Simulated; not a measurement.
# AlH3+ (doublet): PBE, BLYP, revPBE, r2SCAN over a scan of the angle H2–Al1–H3, aug-cc-pVDZ

Aim: run AlH3+ (doublet) with these functionals over a scan of the angle H2–Al1–H3, and hold them against the top wave-function level at the same points.

The runs use an electronic-structure code, Gaussian basis; aug-cc-pVDZ, all electrons in the functionals.

Plan: PBE, BLYP, revPBE, r2SCAN, at 73.3°; 88.5°; 103.0°; 122.1°; 142.6°; 155.5°; 167.6°; 180.0°.

11 further runs of the same task are left out: 4 for a known fault of the program, 5 that didn't finish, 2 set aside as unsound or not needed.

**1. The system**

The geometry derives from a PBE0/def2-TZVP stationary point (not a proven minimum). One angle is set to the value named; bond lengths are kept.

4 atoms, charge 1, spin multiplicity 2.

Atoms are counted from 1 here; the program's logs count them from 0.

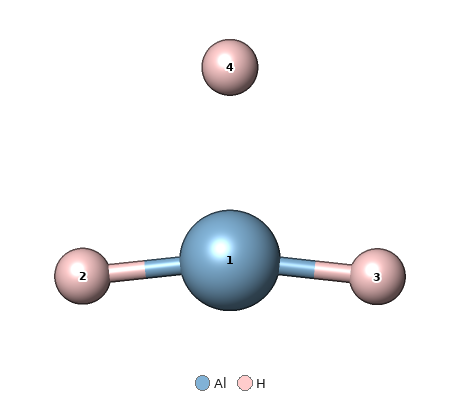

The geometry (aluminium light blue, hydrogen pink); atoms are numbered from 1 in the order of the file.

No dispersion term is added.

The geometry shown and the zero of energy belong to the point 167.6°. The yardstick, FCI, and other wave-function levels (R restricted, U unrestricted, valence and pair active spaces) come from earlier runs.

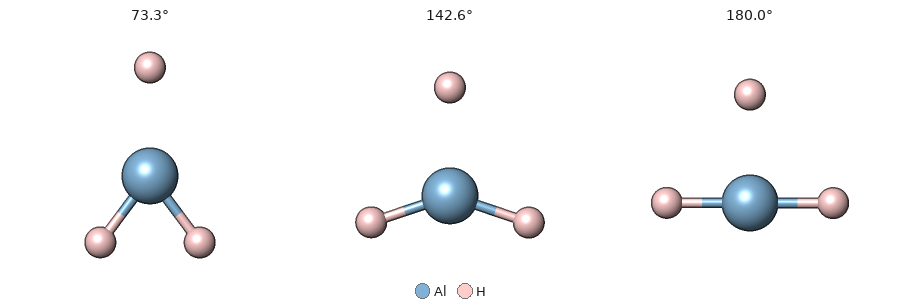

Three points of the scan; sticks are drawn by distance.

**2. PBE, 73.3°**

Input file in.yaml:

```yaml
crystal:
  periodic: [false, false, false]
  atoms:
    - {symbol: Al, position_ang: [0.000000, -0.015607, 0.000000]}
    - {symbol: H, position_ang: [0.000000, 1.236282, -0.931431]}
    - {symbol: H, position_ang: [0.000000, 1.236282, 0.931431]}
    - {symbol: H, position_ang: [0.000000, -2.054779, 0.000000]}
basis:
  gaussian: {orbitals: aug-cc-pVDZ}
total_charge: 1
magnetization: {spin_polarized: true, initial_magnetization: 1}
hamiltonian: {xc: {name: PBE}}
output: {orbitals: {seedname: orbitals}}
```

Started as:

```bash
dft run in.yaml --threads 1 --pin off --events-out ev --progress --plain --max-ram 2393MiB
```

Output, shortened:

```text
Functional definition: PBE
  name "PBE"
  cite "Perdew, Burke & Ernzerhof, Phys. Rev. Lett. 77, 3865 (1996) doi:10.1103/PhysRevLett.77.3865"
  parent pbe
[...]
526 factors; their error is unknown
[...]
mean field -6629.30299917 eV, -243.6223917165 hartree, gradient 9.6e-6 eV, S^2 0.759708; 4 other end points of the search recorded, 0 dependent functions left out
reference -6629.30303292 eV, -243.6223929569 hartree; 8, 7 occupied and 46, 47 virtual orbitals, 526 factors
Total energy: -6629.30303292 eV, -243.6223929569 hartree
```

It took 4.4 s on 1 thread of Arm Neoverse N1, shared host.

From the report: ⟨S²⟩ of the determinant 0.760 (pure doublet: 0.75).

**3. PBE, 88.5°**

Input file in.yaml:

```yaml
crystal:
  periodic: [false, false, false]
  atoms:
    - {symbol: Al, position_ang: [0.000000, -0.006592, 0.000000]}
    - {symbol: H, position_ang: [0.000000, 1.111112, -1.088819]}
    - {symbol: H, position_ang: [0.000000, 1.111112, 1.088819]}
    - {symbol: H, position_ang: [0.000000, -2.045764, 0.000000]}
basis:
  gaussian: {orbitals: aug-cc-pVDZ}
total_charge: 1
magnetization: {spin_polarized: true, initial_magnetization: 1}
hamiltonian: {xc: {name: PBE}}
output: {orbitals: {seedname: orbitals}}
```

Launched as before.

Output, shortened:

```text
Functional definition: PBE
  name "PBE"
  cite "Perdew, Burke & Ernzerhof, Phys. Rev. Lett. 77, 3865 (1996) doi:10.1103/PhysRevLett.77.3865"
  parent pbe
[...]
526 factors; their error is unknown
[...]
mean field -6629.19289527 eV, -243.6183454728 hartree, gradient 2.4e-5 eV, S^2 0.755950; 10 other end points of the search recorded, 0 dependent functions left out
reference -6629.19292856 eV, -243.6183466961 hartree; 8, 7 occupied and 46, 47 virtual orbitals, 526 factors
Total energy: -6629.19292856 eV, -243.6183466961 hartree
```

Run time: 9.5 s. Hardware: 1 thread of Arm Neoverse N1, shared host.

From the report: ⟨S²⟩ of the determinant 0.756 (pure doublet: 0.75).

**4. PBE, 103.0°**

Input file in.yaml:

```yaml
crystal:
  periodic: [false, false, false]
  atoms:
    - {symbol: Al, position_ang: [0.000000, 0.003240, 0.000000]}
    - {symbol: H, position_ang: [0.000000, 0.974601, -1.221167]}
    - {symbol: H, position_ang: [0.000000, 0.974600, 1.221167]}
    - {symbol: H, position_ang: [0.000000, -2.035932, 0.000000]}
basis:
  gaussian: {orbitals: aug-cc-pVDZ}
total_charge: 1
magnetization: {spin_polarized: true, initial_magnetization: 1}
hamiltonian: {xc: {name: PBE}}
output: {orbitals: {seedname: orbitals}}
```

Same command.

Output, shortened:

```text
Functional definition: PBE
  name "PBE"
  cite "Perdew, Burke & Ernzerhof, Phys. Rev. Lett. 77, 3865 (1996) doi:10.1103/PhysRevLett.77.3865"
  parent pbe
[...]
526 factors; their error is unknown
[...]
mean field -6629.33111314 eV, -243.6234248857 hartree, gradient 9.5e-6 eV, S^2 0.756244; 4 other end points of the search recorded, 0 dependent functions left out
reference -6629.33114597 eV, -243.6234260923 hartree; 8, 7 occupied and 46, 47 virtual orbitals, 526 factors
Total energy: -6629.33114597 eV, -243.6234260923 hartree
```

It took 5.5 s on 1 thread of Arm Neoverse N1, shared host.

From the report: ⟨S²⟩ of the determinant 0.756 (pure doublet: 0.75).

**5. PBE, 122.1°**

Input file in.yaml:

```yaml
crystal:
  periodic: [false, false, false]
  atoms:
    - {symbol: Al, position_ang: [0.000000, 0.017756, 0.000000]}
    - {symbol: H, position_ang: [0.000000, 0.773054, -1.365400]}
    - {symbol: H, position_ang: [0.000000, 0.773052, 1.365401]}
    - {symbol: H, position_ang: [0.000000, -2.021416, -0.000001]}
basis:
  gaussian: {orbitals: aug-cc-pVDZ}
total_charge: 1
magnetization: {spin_polarized: true, initial_magnetization: 1}
hamiltonian: {xc: {name: PBE}}
output: {orbitals: {seedname: orbitals}}
```

The command is unchanged.

Output, shortened:

```text
Functional definition: PBE
  name "PBE"
  cite "Perdew, Burke & Ernzerhof, Phys. Rev. Lett. 77, 3865 (1996) doi:10.1103/PhysRevLett.77.3865"
  parent pbe
[...]
526 factors; their error is unknown
[...]
mean field -6629.87857327 eV, -243.6435436746 hartree, gradient 1.4e-5 eV, S^2 0.754543; 4 other end points of the search recorded, 0 dependent functions left out
reference -6629.87860583 eV, -243.6435448710 hartree; 8, 7 occupied and 46, 47 virtual orbitals, 526 factors
Total energy: -6629.87860583 eV, -243.6435448710 hartree
```

Run time: 3.7 s. Hardware: 1 thread of Arm Neoverse N1, shared host.

From the report: ⟨S²⟩ of the determinant 0.755 (pure doublet: 0.75).

**6. PBE, 142.6°**

Input file in.yaml:

```yaml
crystal:
  periodic: [false, false, false]
  atoms:
    - {symbol: Al, position_ang: [0.000000, 0.034889, 0.000000]}
    - {symbol: H, position_ang: [0.000000, 0.535175, -1.478007]}
    - {symbol: H, position_ang: [0.000000, 0.535160, 1.478012]}
    - {symbol: H, position_ang: [0.000000, -2.004283, -0.000010]}
basis:
  gaussian: {orbitals: aug-cc-pVDZ}
total_charge: 1
magnetization: {spin_polarized: true, initial_magnetization: 1}
hamiltonian: {xc: {name: PBE}}
output: {orbitals: {seedname: orbitals}}
```

Launched as before.

Output, shortened:

```text
Functional definition: PBE
  name "PBE"
  cite "Perdew, Burke & Ernzerhof, Phys. Rev. Lett. 77, 3865 (1996) doi:10.1103/PhysRevLett.77.3865"
  parent pbe
[...]
526 factors; their error is unknown
[...]
mean field -6630.21001995 eV, -243.6557241153 hartree, gradient 5.6e-5 eV, S^2 0.753283; 3 other end points of the search recorded, 0 dependent functions left out
reference -6630.21005395 eV, -243.6557253650 hartree; 8, 7 occupied and 46, 47 virtual orbitals, 526 factors
Total energy: -6630.21005395 eV, -243.6557253650 hartree
```

Wall time 3.2 s (1 thread of Arm Neoverse N1, shared host).

From the report: ⟨S²⟩ of the determinant 0.753 (pure doublet: 0.75).

**7. PBE, 155.5°**

Input file in.yaml:

```yaml
crystal:
  periodic: [false, false, false]
  atoms:
    - {symbol: Al, position_ang: [0.000000, 0.046257, 0.000000]}
    - {symbol: H, position_ang: [0.000000, 0.377328, -1.524855]}
    - {symbol: H, position_ang: [0.000000, 0.377342, 1.524852]}
    - {symbol: H, position_ang: [0.000000, -1.992915, 0.000009]}
basis:
  gaussian: {orbitals: aug-cc-pVDZ}
total_charge: 1
magnetization: {spin_polarized: true, initial_magnetization: 1}
hamiltonian: {xc: {name: PBE}}
output: {orbitals: {seedname: orbitals}}
```

Launched as before.

Output, shortened:

```text
Functional definition: PBE
  name "PBE"
  cite "Perdew, Burke & Ernzerhof, Phys. Rev. Lett. 77, 3865 (1996) doi:10.1103/PhysRevLett.77.3865"
  parent pbe
[...]
526 factors; their error is unknown
[...]
mean field -6630.31137008 eV, -243.6594486639 hartree, gradient 1.5e-5 eV, S^2 0.752759; 0 other end points of the search recorded, 0 dependent functions left out
reference -6630.31140532 eV, -243.6594499592 hartree; 8, 7 occupied and 46, 47 virtual orbitals, 526 factors
Total energy: -6630.31140532 eV, -243.6594499592 hartree
```

It took 1.9 s on 1 thread of Arm Neoverse N1, shared host.

From the report: ⟨S²⟩ of the determinant 0.753 (pure doublet: 0.75).

**8. PBE, 167.6°**

Input file in.yaml:

```yaml
crystal:
  periodic: [false, false, false]
  atoms:
    - {symbol: Al, position_ang: [0.000000, 0.057143, 0.000000]}
    - {symbol: H, position_ang: [0.000000, 0.226182, -1.551198]}
    - {symbol: H, position_ang: [0.000000, 0.226189, 1.551197]}
    - {symbol: H, position_ang: [0.000000, -1.982029, 0.000004]}
basis:
  gaussian: {orbitals: aug-cc-pVDZ}
total_charge: 1
magnetization: {spin_polarized: true, initial_magnetization: 1}
hamiltonian: {xc: {name: PBE}}
output: {orbitals: {seedname: orbitals}}
```

Same command.

Output, shortened:

```text
Functional definition: PBE
  name "PBE"
  cite "Perdew, Burke & Ernzerhof, Phys. Rev. Lett. 77, 3865 (1996) doi:10.1103/PhysRevLett.77.3865"
  parent pbe
[...]
526 factors; their error is unknown
[...]
mean field -6630.34028758 eV, -243.6605113627 hartree, gradient 9.7e-6 eV, S^2 0.752449; 0 other end points of the search recorded, 0 dependent functions left out
reference -6630.34032395 eV, -243.6605126990 hartree; 8, 7 occupied and 46, 47 virtual orbitals, 526 factors
Total energy: -6630.34032395 eV, -243.6605126990 hartree
```

It took 1.8 s on 1 thread of Arm Neoverse N1, shared host.

From the report: ⟨S²⟩ of the determinant 0.752 (pure doublet: 0.75).

**9. PBE, 180.0°**

Input file in.yaml:

```yaml
crystal:
  periodic: [false, false, false]
  atoms:
    - {symbol: Al, position_ang: [0.000000, 0.068500, 0.000000]}
    - {symbol: H, position_ang: [0.000000, 0.068497, -1.560382]}
    - {symbol: H, position_ang: [0.000000, 0.068503, 1.560381]}
    - {symbol: H, position_ang: [0.000000, -1.970672, 0.000004]}
basis:
  gaussian: {orbitals: aug-cc-pVDZ}
total_charge: 1
magnetization: {spin_polarized: true, initial_magnetization: 1}
hamiltonian: {xc: {name: PBE}}
output: {orbitals: {seedname: orbitals}}
```

The command is unchanged.

Output, shortened:

```text
Functional definition: PBE
  name "PBE"
  cite "Perdew, Burke & Ernzerhof, Phys. Rev. Lett. 77, 3865 (1996) doi:10.1103/PhysRevLett.77.3865"
  parent pbe
[...]
526 factors; their error is unknown
[...]
mean field -6630.30829586 eV, -243.6593356885 hartree, gradient 5.8e-5 eV, S^2 0.752358; 0 other end points of the search recorded, 0 dependent functions left out
reference -6630.30833273 eV, -243.6593370434 hartree; 8, 7 occupied and 46, 47 virtual orbitals, 526 factors
Total energy: -6630.30833273 eV, -243.6593370434 hartree
```

Wall time 1.8 s (1 thread of Arm Neoverse N1, shared host).

From the report: ⟨S²⟩ of the determinant 0.752 (pure doublet: 0.75).

From 167.6°: +3.1 kJ/mol.

**10. BLYP, 73.3°**

Input file in.yaml:

```yaml
crystal:
  periodic: [false, false, false]
  atoms:
    - {symbol: Al, position_ang: [0.000000, -0.015607, 0.000000]}
    - {symbol: H, position_ang: [0.000000, 1.236282, -0.931431]}
    - {symbol: H, position_ang: [0.000000, 1.236282, 0.931431]}
    - {symbol: H, position_ang: [0.000000, -2.054779, 0.000000]}
basis:
  gaussian: {orbitals: aug-cc-pVDZ}
total_charge: 1
magnetization: {spin_polarized: true, initial_magnetization: 1}
hamiltonian: {xc: {name: BLYP}}
```

The command is unchanged.

Output, shortened:

```text
Functional definition: BLYP
  name "BLYP"
  cite "Becke, Phys. Rev. A 38, 3098 (1988) doi:10.1103/PhysRevA.38.3098"
  cite "Lee, Yang & Parr, Phys. Rev. B 37, 785 (1988) doi:10.1103/PhysRevB.37.785"
[...]
526 factors; their error is unknown
[...]
mean field -6633.27292823 eV, -243.7682839186 hartree, gradient 9.9e-6 eV, S^2 0.760105; 4 other end points of the search recorded, 0 dependent functions left out
reference -6633.27321553 eV, -243.7682944768 hartree; 8, 7 occupied and 46, 47 virtual orbitals, 526 factors
Total energy: -6633.27321553 eV, -243.7682944768 hartree
```

Wall time 5.5 s (1 thread of Arm Neoverse N1, shared host).

From the report: ⟨S²⟩ of the determinant 0.760 (pure doublet: 0.75).

**11. BLYP, 88.5°**

Input file in.yaml:

```yaml
crystal:
  periodic: [false, false, false]
  atoms:
    - {symbol: Al, position_ang: [0.000000, -0.006592, 0.000000]}
    - {symbol: H, position_ang: [0.000000, 1.111112, -1.088819]}
    - {symbol: H, position_ang: [0.000000, 1.111112, 1.088819]}
    - {symbol: H, position_ang: [0.000000, -2.045764, 0.000000]}
basis:
  gaussian: {orbitals: aug-cc-pVDZ}
total_charge: 1
magnetization: {spin_polarized: true, initial_magnetization: 1}
hamiltonian: {xc: {name: BLYP}}
```

Launched as before.

Output, shortened:

```text
Functional definition: BLYP
  name "BLYP"
  cite "Becke, Phys. Rev. A 38, 3098 (1988) doi:10.1103/PhysRevA.38.3098"
  cite "Lee, Yang & Parr, Phys. Rev. B 37, 785 (1988) doi:10.1103/PhysRevB.37.785"
[...]
526 factors; their error is unknown
[...]
mean field -6633.18711839 eV, -243.7651304649 hartree, gradient 1.1e-5 eV, S^2 0.756442; 9 other end points of the search recorded, 0 dependent functions left out
reference -6633.18741091 eV, -243.7651412151 hartree; 8, 7 occupied and 46, 47 virtual orbitals, 526 factors
Total energy: -6633.18741091 eV, -243.7651412151 hartree
```

Wall time 13 s (1 thread of Arm Neoverse N1, shared host).

From the report: ⟨S²⟩ of the determinant 0.756 (pure doublet: 0.75).

**12. BLYP, 103.0°**

Input file in.yaml:

```yaml
crystal:
  periodic: [false, false, false]
  atoms:
    - {symbol: Al, position_ang: [0.000000, 0.003240, 0.000000]}
    - {symbol: H, position_ang: [0.000000, 0.974601, -1.221167]}
    - {symbol: H, position_ang: [0.000000, 0.974600, 1.221167]}
    - {symbol: H, position_ang: [0.000000, -2.035932, 0.000000]}
basis:
  gaussian: {orbitals: aug-cc-pVDZ}
total_charge: 1
magnetization: {spin_polarized: true, initial_magnetization: 1}
hamiltonian: {xc: {name: BLYP}}
```

Same command.

Output, shortened:

```text
Functional definition: BLYP
  name "BLYP"
  cite "Becke, Phys. Rev. A 38, 3098 (1988) doi:10.1103/PhysRevA.38.3098"
  cite "Lee, Yang & Parr, Phys. Rev. B 37, 785 (1988) doi:10.1103/PhysRevB.37.785"
[...]
526 factors; their error is unknown
[...]
mean field -6633.32190813 eV, -243.7700838967 hartree, gradient 7.2e-6 eV, S^2 0.775503; 5 other end points of the search recorded, 0 dependent functions left out
reference -6633.32220118 eV, -243.7700946661 hartree; 8, 7 occupied and 46, 47 virtual orbitals, 526 factors
Total energy: -6633.32220118 eV, -243.7700946661 hartree
```

It took 9.5 s on 1 thread of Arm Neoverse N1, shared host.

From the report: ⟨S²⟩ of the determinant 0.776 (pure doublet: 0.75).

**13. BLYP, 122.1°**

Input file in.yaml:

```yaml
crystal:
  periodic: [false, false, false]
  atoms:
    - {symbol: Al, position_ang: [0.000000, 0.017756, 0.000000]}
    - {symbol: H, position_ang: [0.000000, 0.773054, -1.365400]}
    - {symbol: H, position_ang: [0.000000, 0.773052, 1.365401]}
    - {symbol: H, position_ang: [0.000000, -2.021416, -0.000001]}
basis:
  gaussian: {orbitals: aug-cc-pVDZ}
total_charge: 1
magnetization: {spin_polarized: true, initial_magnetization: 1}
hamiltonian: {xc: {name: BLYP}}
```

Same command.

Output, shortened:

```text
Functional definition: BLYP
  name "BLYP"
  cite "Becke, Phys. Rev. A 38, 3098 (1988) doi:10.1103/PhysRevA.38.3098"
  cite "Lee, Yang & Parr, Phys. Rev. B 37, 785 (1988) doi:10.1103/PhysRevB.37.785"
[...]
526 factors; their error is unknown
[...]
mean field -6633.85734039 eV, -243.7897606695 hartree, gradient 1.1e-5 eV, S^2 0.754910; 4 other end points of the search recorded, 0 dependent functions left out
reference -6633.85762850 eV, -243.7897712571 hartree; 8, 7 occupied and 46, 47 virtual orbitals, 526 factors
Total energy: -6633.85762850 eV, -243.7897712571 hartree
```

Wall time 4.7 s (1 thread of Arm Neoverse N1, shared host).

From the report: ⟨S²⟩ of the determinant 0.755 (pure doublet: 0.75).

(Continued in part 2 of 3.)
